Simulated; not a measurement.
# F interstitial in AlN: how the atoms around it move

An F interstitial in AlN, a crystal with space group P6₃mc: charge state −1, in a supercell of 73 atoms. The atoms were relaxed with r²SCAN.

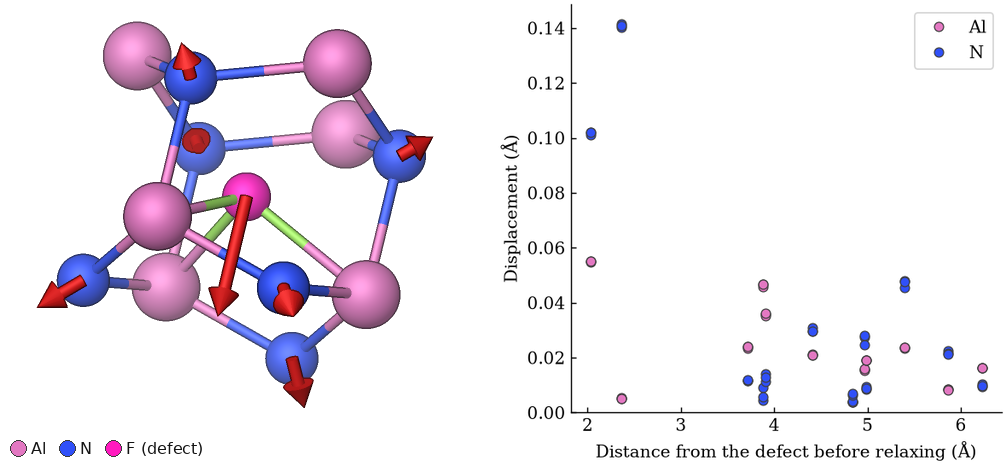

Left: the surroundings of the defect before relaxing, with arrows 5 times as long as the displacements. Right: how far each other atom moves.

The nearest neighbours of the F atom are three Al and three N. Some of them move toward it and others away: Al from 2.03 Å to 1.85 Å; N from 2.03 Å to 2.30–2.31 Å. Three N from farther out come as near as that, 2.30 Å away. F itself leaves the site's centre by 0.33 Å. The largest displacement of another atom is 0.14 Å; beyond 4.7 Å, half the shortest distance between a defect and its periodic image, no atom moves by more than 0.05 Å.

The run (relaxation of atoms, r2SCAN, Al36N36F, 73 atoms, charge -1, k-mesh 1×1×1, cutoff 500 eV) took 68 s on 4 threads of Arm Neoverse V2, shared host.
